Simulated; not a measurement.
Run report: C, geometry relaxation

System: C (slab, 10 atoms in the cell).
Method: DFT PBE, scalar-relativistic, plane waves, PAW, no spin polarisation.

The structure derives from a Materials Project entry. The input holds or restrains some coordinates. Forces given for the steps count only the free coordinates. It belongs to a series of runs on one base structure; here: clean surface, atoms relaxed.

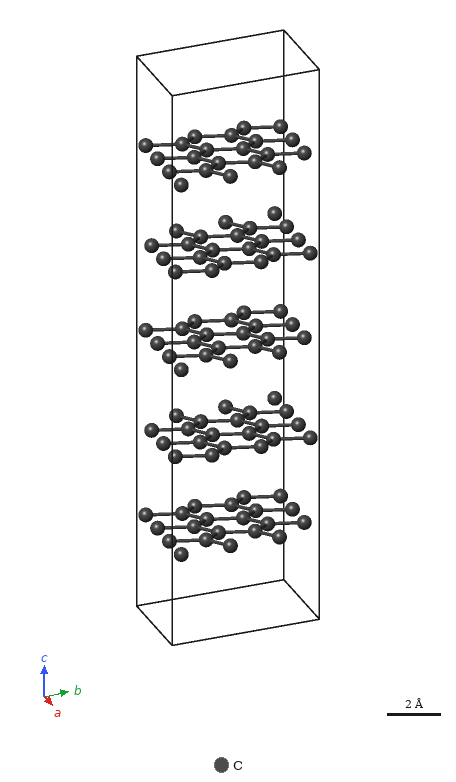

Fig. 1: The input geometry (ball-and-stick view of the 3 × 3 repeat of the cell, with the vacuum cut short, seen slightly off an axis). An atom can appear more than once, as a periodic image. Near neighbours in the periodic cell (some may lie outside the picture): C has 3 C at 1.42 Å.

**Input**
```yaml
crystal:
  lattice:
    - [2.45609594, 0.0, 0.0]
    - [-1.22804797, 2.12706182, 0.0]
    - [0.0, 0.0, 32.3465353354]
  atoms:
    - { symbol: C, position: [0.08337946, 0.16675892, 0.2782369087] }
    - { symbol: C, position: [0.41662054, 0.83324108, 0.2782369087] }
    - { symbol: C, position: [0.58337946, 0.16675892, 0.3877268494] }
    - { symbol: C, position: [0.91662054, 0.83324108, 0.3877268494] }
    - { symbol: C, position: [0.08337946, 0.16675892, 0.5] }
    - { symbol: C, position: [0.41662054, 0.83324108, 0.5] }
    - { symbol: C, position: [0.58337946, 0.16675892, 0.6094899406] }
    - { symbol: C, position: [0.91662054, 0.83324108, 0.6094899406] }
    - { symbol: C, position: [0.08337946, 0.16675892, 0.7217630913] }
    - { symbol: C, position: [0.41662054, 0.83324108, 0.7217630913] }
basis:
  ecutwfc: 600.0
  fft_grid_basis: typed
kpoints:
  mp_grid: { grid: [12, 12, 1] }
hamiltonian:
  xc: pbe
  pseudopotentials: { kind: paw }
scf:
  occupations: { method: gaussian, width: 0.1 }
output:
  forces: true
  eigenvalues: true
efield:
  axis: 3
  dipole_correction: true
  ramp_width: 0.04
relax:
  adjacent_minimum: "off"
  f_tol: 0.04
  max_steps: 40
  constraints: [{ sites: [0, 1, 2, 3] }]
```

Launched with:
```bash
dft run input.yaml --threads 1 --pin off --max-ram 2211MiB --backend cpu --events-out ev --progress --plain --runs-dir out
```

**The program's output**
```
Engine: dft, x86_64-unknown-linux-gnu
Pseudopotentials: kind: paw
Pseudopotential: C, paw, valence charge 4, recommended cutoff 420 eV (normal), C.paw
Functional definition: PBE
  parameter kappa = 0.804
  parameter beta = 0.06672455060314922
  exchange = pbe_x(kappa = kappa, mu = beta*pi^2/3)
  correlation = pbe_c(beta = beta)
Crystal: 10 atoms, lattice volume = 168.987 Å³
Basis set: ecut = 600 eV, 5553 PW (Γ), exchange–correlation on 40×40×540 points (8 copies of the dense FFT grid, shifted against one another)
Bands: 30, of which v1, the nominal top of the filled ones, is band 20 counted from 1 (19 counted from 0)
Symmetry: 4 space group operations
Space group: Cmm2 (ITA 35), of the structure as read, at distance tolerance 5.5e-5 Å
k-points: 43 of 144
Non-local potential: C, projectors of the file, l = 0: 2, l = 1: 2, l = 2: 1
PAW form: soft (Blöchl's): semilocal exchange-correlation on the pseudo side does not see the compensation charge
PAW one-centre angular grid: C, 110 points (default); XC on 64 Gauss nodes
Initial density: superposition of atomic densities (neutral atoms: chi_scale 0, normalization atom), corrected by the library's trained network
Initial wavefunctions: pseudopotential atomic-orbital guess
Functional: x = pbe(κ = 0.804, μ = 0.2195149727645171), c = pbe(β = 0.06672455060314922)
SCF iter   1: F=—  HF=-2509.387094 eV  |F-HF|=—  |Δ(HF+E_count)|=         —  Δρ=2.42e-3  dr2=1.28e-2  ethr=1.77e-3  p=-0.000 e·Å  D=-3.09e-4 V/Å  ΔV_dip=0.01 eV  dr2_dipole=1.09e-3  V_vac-E_F(+/−)=4.34/4.33 eV  ⟨swp⟩=12.4  Hψ=8446  notcnv=0  defer=10
efield: sawtooth ramp at fractional position 0.9800 (placed from the atoms, in the widest stretch of the axis that holds none; the zero of the levels goes with the place), width 0.0400; the density the first Hamiltonian is built on has a dipole p = -0.000 e·Å; the dipole correction subtracts the counter field D = -3.09e-4 V/Å, which shifts the + side's vacuum level by +0.01 eV against the − side's; the planar-averaged density in the ramp window peaks in size at 1.0e-5 e/Å³
preconditioner: auto → LDOS  [metal: Δε(μ)=0.086 eV  Ē_g=15.283 eV  σ=0.100 eV  W_gap=0.40  n_scr=22 (ndim 8)  ℏωp=18.1 eV  f_vac=0.450  D(μ)=0.55/eV (n_scr^D=6)  β→1.0]
SCF iter   2: F=—  HF=-2509.386779 eV  |F-HF|=—  |Δ(HF+E_count)|=   3.15e-4  Δρ=7.84e-4  dr2=1.89e-3  ethr=3.19e-5  p=-0.000 e·Å  D=-1.23e-4 V/Å  ΔV_dip=0.00 eV  dr2_dipole=9.51e-9  V_vac-E_F(+/−)=4.19/4.18 eV  ⟨swp⟩=2.6  Hψ=2640  notcnv=0  defer=119
SCF iter   3: F=—  HF=-2509.386316 eV  |F-HF|=—  |Δ(HF+E_count)|=   4.63e-4  Δρ=2.34e-4  dr2=3.47e-4  ethr=4.72e-6  p=0.000 e·Å  D=2.71e-4 V/Å  ΔV_dip=-0.01 eV  dr2_dipole=1.74e-6  V_vac-E_F(+/−)=4.24/4.25 eV  ⟨swp⟩=2.1  Hψ=1971  notcnv=0  defer=115
iter 4 did not close the SCF: its close was put off for the readings that it lacked (scf_convergence_deferred on its scf_iter line)
SCF iter   4: F=-2509.386254 eV  HF=-2509.386246 eV  |F-HF|=8.45e-6  |Δ(HF+E_count)|=   7.02e-5  Δρ=5.53e-5  dr2=4.08e-6  ethr=8.67e-7  p=0.000 e·Å  D=1.31e-4 V/Å  ΔV_dip=-0.00 eV  dr2_dipole=5.22e-7  V_vac-E_F(+/−)=4.23/4.23 eV  ⟨swp⟩=2.0  Hψ=1593  notcnv=0  defer=115
iter 5 did not close the SCF: its close was put off for the readings that it lacked (scf_convergence_deferred on its scf_iter line)
SCF iter   5: F=-2509.386256 eV  HF=-2509.386256 eV  |F-HF|=7.63e-8  |Δ(HF+E_count)|=   1.00e-5  Δρ=1.04e-5  dr2=3.01e-7  ethr=1.02e-8  p=0.000 e·Å  D=1.97e-4 V/Å  ΔV_dip=-0.01 eV  dr2_dipole=1.98e-10  V_vac-E_F(+/−)=4.23/4.23 eV  ⟨swp⟩=2.1  Hψ=2091  notcnv=0  defer=115
SCF iter   6: F=-2509.386256 eV  HF=-2509.386256 eV  |F-HF|=1.12e-8  |Δ(HF+E_count)|=   2.38e-7  Δρ=3.17e-6  dr2=2.86e-8  ethr=7.54e-10  p=0.000 e·Å  D=1.72e-4 V/Å  ΔV_dip=-0.01 eV  dr2_dipole=5.12e-10  V_vac-E_F(+/−)=4.23/4.23 eV  ⟨swp⟩=29.6  Hψ=7967  notcnv=0
the search or the solves at the SCF's close seem to have found levels that the self-consistency loop had missed (the run counts 1). By its estimate they hold under 1e-12 electrons; where the run keeps them, the occupations were computed again with them
SCF 1 converged in 6 iterations: F = -2509.386256 eV  dr2 = 2.86e-8
  greatest PAW one-centre occupation: 0.675 electrons in one spin orbital (limit 2), on the C atom at site 5 (counted from 0), in its partial waves of l = 0
relax step   1: F+E_penalty+E_count = -2509.38625601 eV  Δ(F+E_penalty+E_count) = +0.000e0 eV  max|allowed force component| = 2.416e-2 eV/Å  Δτ_max = 0.0000 Å  (6 SCF iters, dr2 threshold 4.00e-5 eV, accepted)
Initial density: handed on by an earlier stage of this run
Initial wavefunctions: those handed on with the density
iter 1 solved again at ethr=6.99e-11 eV; its pass at ethr=3.10e-3 eV (dr2=2.80e-8 eV) is discarded
SCF iter   1: F=—  HF=-2509.386230 eV  |F-HF|=—  |Δ(HF+E_count)|=         —  Δρ=3.24e-6  dr2=2.78e-8  ethr=6.99e-11  p=0.000 e·Å  D=1.72e-4 V/Å  ΔV_dip=-0.01 eV  dr2_dipole=2.31e-10  V_vac-E_F(+/−)=4.23/4.23 eV  ⟨swp⟩=1.0  Hψ=3612  notcnv=0
efield: sawtooth ramp at fractional position 0.9800 (handed on by an earlier solve), width 0.0400; the density the first Hamiltonian is built on has a dipole p = 0.000 e·Å; the dipole correction subtracts the counter field D = 1.72e-4 V/Å, which shifts the + side's vacuum level by -0.01 eV against the − side's; the planar-averaged density in the ramp window peaks in size at 6.2e-8 e/Å³
preconditioner: auto → LDOS  [metal: Δε(μ)=0.078 eV  Ē_g=15.265 eV  σ=0.100 eV  W_gap=0.37  n_scr=22 (ndim 8)  ℏωp=18.1 eV  f_vac=0.450  D(μ)=0.55/eV (n_scr^D=6)  β→1.0]
SCF iter   2: F=-2509.386256 eV  HF=-2509.386256 eV  |F-HF|=2.87e-8  |Δ(HF+E_count)|=   2.60e-5  Δρ=2.36e-6  dr2=3.71e-8  ethr=6.94e-11  p=0.000 e·Å  D=1.86e-4 V/Å  ΔV_dip=-0.01 eV  dr2_dipole=3.26e-10  V_vac-E_F(+/−)=4.23/4.23 eV  ⟨swp⟩=10.5  Hψ=6160  notcnv=0
SCF 2 converged in 2 iterations: F = -2509.386256 eV  dr2 = 3.71e-8
relax step   2: F+E_penalty+E_count = -2509.38625600 eV  Δ(F+E_penalty+E_count) = +7.044e-9 eV  max|allowed force component| = 2.415e-2 eV/Å  Δτ_max = 0.0000 Å  (2 SCF iters, accepted)
SCF converged after 2 iterations
Free energy (F): -2509.386256 eV
Harris-Foulkes:  -2509.386256 eV  (|F-HF|=2.87e-8)
Internal energy: -2509.383481 eV  (E = F + TS)
E sigma→0 (E₀):  -2509.384869 eV
Entropy (-TS):   -0.002775 eV (-0.277 meV/atom)
Fermi energy:    1.635707 eV
Dipole field:    D = 0.000160 V/Å  (p = 0.000149 e·Å, saw-weighted, corrected)
Work function:   Φ+ = 4.2273 eV   Φ− = 4.2325 eV
Levels:          The Fermi level and band energies are counted from a zero that moves with the ramp; work functions are not
--- Per-component energies (eV) ---
  E_band       = -301.766044
  E_kinetic    = 911.882817
  E_local      = -32668.797138  (includes V_loc(G=0)·N_el)
  E_nonlocal   = 274.196114
  E_hartree    = 15922.344707
  E_xc         = -480.703825
  E_vxc        = -595.178726  (∫ρ·V_xc dr)
  E_paw        = -993.869967  (= ΣΔE_a)
  E_vpaw       = -68.549741  (= ΣTr[D̂ρ^β])
  E_aug_tail   = 0.000013  (compensation charges beyond the density's cutoff)
  E_efield     = 0.000000  (sawtooth field / dipole correction)
  E_vefield    = 0.000115  (∫n·V_field dr)
  E_ewald      = 14525.563798
  E_smearing   = -0.002775  (= −TS)
  E_closure    = -0.000000  (closes the sum)
  Σ components = -2509.386256   (vs F -2509.386256, Δ=0.00e0)
--- Forces (eV/Å), atoms counted from 1 ---
  atom   1  C      0.00000000    -0.02285150    -0.02838814
  atom   2  C      0.00000000     0.02285150    -0.02838814
  atom   3  C      0.00000000    -0.02454608     0.00647563
  atom   4  C      0.00000000     0.02454608     0.00647563
  atom   5  C      0.00000000    -0.02365527    -0.00783987
  atom   6  C      0.00000000     0.02365527    -0.00783987
  atom   7  C      0.00000000    -0.02414596     0.00917540
  atom   8  C      0.00000000     0.02414596     0.00917540
  atom   9  C      0.00000000    -0.02135617     0.02062764
  atom  10  C      0.00000000     0.02135617     0.02062764
  max |Σ_I F_I| component: 1.01e-4 eV/Å
--- Band table (eV; the first three rows and the last of 43) ---
  k-point 0: bands = ["-18.0422", "-18.0133", "-17.9708", "-17.9239", "-17.8898", "-6.6240", "-6.3990", "-6.0679", "-5.7107", "-5.4330", "-1.4034", "-1.4003", "-1.3952", "-1.3926", "-1.3926", "-1.3909", "-1.3904", "-1.3852", "-1.3781", "-1.3735", "5.0710", "5.1463", "5.8446", "6.2620", "6.5929", "7.3875", "7.7734", "8.8674", "9.3267", "10.0247"]
  k-point 1: bands = ["-17.8763", "-17.8478", "-17.8057", "-17.7593", "-17.7256", "-6.4226", "-6.1989", "-5.8699", "-5.5151", "-5.2395", "-2.0575", "-2.0551", "-2.0504", "-2.0449", "-2.0412", "-1.7364", "-1.7343", "-1.7290", "-1.7214", "-1.7164", "5.2918", "5.3688", "6.0582", "6.4861", "6.8084", "7.6018", "7.9860", "9.0696", "9.5253", "10.1195"]
  k-point 2: bands = ["-17.3805", "-17.3530", "-17.3123", "-17.2673", "-17.2346", "-5.8232", "-5.6038", "-5.2813", "-4.9341", "-4.6649", "-3.7085", "-3.7055", "-3.6982", "-3.6875", "-3.6801", "-2.5411", "-2.5390", "-2.5332", "-2.5247", "-2.5191", "5.9533", "6.0355", "6.6981", "7.1597", "7.4520", "8.2437", "8.6172", "9.6557", "9.9534", "10.0397"]
  k-point 42: bands = ["-13.7070", "-13.6872", "-13.6575", "-13.6234", "-13.5988", "-8.9465", "-8.9344", "-8.9152", "-8.8913", "-8.8742", "-7.4032", "-7.3950", "-7.3813", "-7.3633", "-7.3504", "-1.5347", "-1.3704", "-1.1333", "-0.8849", "-0.6983", "4.1588", "4.2917", "4.4842", "4.6859", "4.8364", "10.8982", "10.9951", "11.2901", "11.7596", "12.2232"]
--- Relaxed structure (2 steps of the walk, 2 accepted, 0 SCFs on fresh bases) ---
  F+E_penalty+E_count = -2509.38625600 eV   max|allowed force component| = 2.415e-2 eV/Å
  atoms:
    - { symbol: C, position: [0.08337946000000002, 0.16675892000000003, 0.27823690869999995] }
    - { symbol: C, position: [0.41662054000000004, 0.8332410800000001, 0.27823690869999995] }
    - { symbol: C, position: [0.58337946, 0.16675892000000003, 0.38772684939999996] }
    - { symbol: C, position: [0.91662054, 0.8332410800000001, 0.38772684939999996] }
    - { symbol: C, position: [0.08337946000000002, 0.16675892000000003, 0.49999999999999994] }
    - { symbol: C, position: [0.41662054000000004, 0.8332410800000001, 0.49999999999999994] }
    - { symbol: C, position: [0.58337946, 0.16675892000000003, 0.6094899405999998] }
    - { symbol: C, position: [0.91662054, 0.8332410800000001, 0.6094899405999998] }
    - { symbol: C, position: [0.08337946000000002, 0.16675892000000003, 0.7217630912999999] }
    - { symbol: C, position: [0.41662054000000004, 0.8332410800000001, 0.7217630912999999] }
```

**Trajectory as extended XYZ (Å, eV, eV/Å), 2 frames, from step=1 to step=2**
```
10
Lattice="2.4561 0.0000 0.0000 -1.2280 2.1271 0.0000 0.0000 0.0000 32.3465" Properties=species:S:1:pos:R:3:forces:R:3 step=1 energy=-2509.38626
C     0.0000    0.3547    9.0000    0.0000  -0.0229  -0.0286
C     0.0000    1.7724    9.0000    0.0000   0.0229  -0.0286
C     1.2280    0.3547   12.5416    0.0000  -0.0246   0.0066
C     1.2280    1.7724   12.5416    0.0000   0.0246   0.0066
C     0.0000    0.3547   16.1733    0.0000  -0.0236  -0.0080
C     0.0000    1.7724   16.1733    0.0000   0.0236  -0.0080
C     1.2280    0.3547   19.7149    0.0000  -0.0242   0.0095
C     1.2280    1.7724   19.7149    0.0000   0.0242   0.0095
C     0.0000    0.3547   23.3465    0.0000  -0.0213   0.0205
C     0.0000    1.7724   23.3465    0.0000   0.0213   0.0205
10
Lattice="2.4561 0.0000 0.0000 -1.2280 2.1271 0.0000 0.0000 0.0000 32.3465" Properties=species:S:1:pos:R:3:forces:R:3 step=2 energy=-2509.38626
C     0.0000    0.3547    9.0000    0.0000  -0.0229  -0.0284
C     0.0000    1.7724    9.0000    0.0000   0.0229  -0.0284
C     1.2280    0.3547   12.5416    0.0000  -0.0245   0.0065
C     1.2280    1.7724   12.5416    0.0000   0.0245   0.0065
C     0.0000    0.3547   16.1733    0.0000  -0.0237  -0.0078
C     0.0000    1.7724   16.1733    0.0000   0.0237  -0.0078
C     1.2280    0.3547   19.7149    0.0000  -0.0241   0.0092
C     1.2280    1.7724   19.7149    0.0000   0.0241   0.0092
C     0.0000    0.3547   23.3465    0.0000  -0.0214   0.0206
C     0.0000    1.7724   23.3465    0.0000   0.0214   0.0206
```

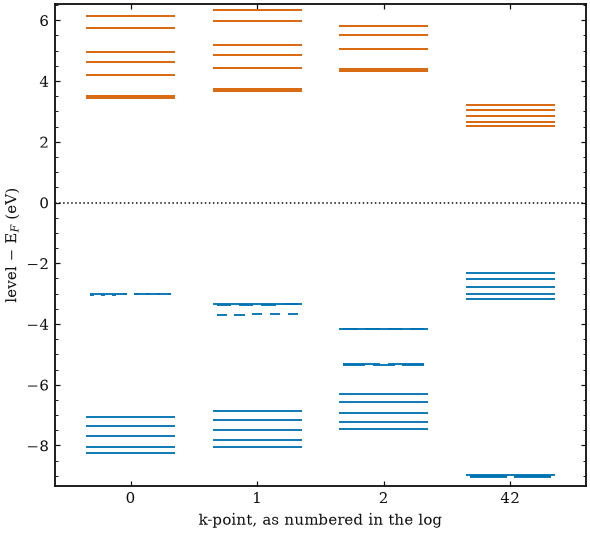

Fig. 2: Kohn–Sham levels near the Fermi level (dotted) at the few k-points that the log prints; levels within 0.02 eV of each other stand side by side. The system is metallic on the full mesh.

**Results in brief**

| quantity | value |
| --- | --- |
| outcome | converged under the restraints of the input |
| electrons treated | 40 |
| free energy | −2509.3863 eV |
| work function, top face | 4.23 eV |
| work function, bottom face | 4.23 eV |
| Fermi energy | 1.636 eV |
| gap on the k-point mesh | none (metallic) |
| final volume | 168.99 Å³ |
| work function (upper face) | 4.23 eV |
| largest force (length of the vector) at the end, held atoms and coordinates included | 0.036 eV/Å |
| hardware | 1 thread of Intel Xeon (Granite Rapids), 32 GiB of memory available, shared host |
| wall time | 32 s |
| peak memory | 0.66 GiB |
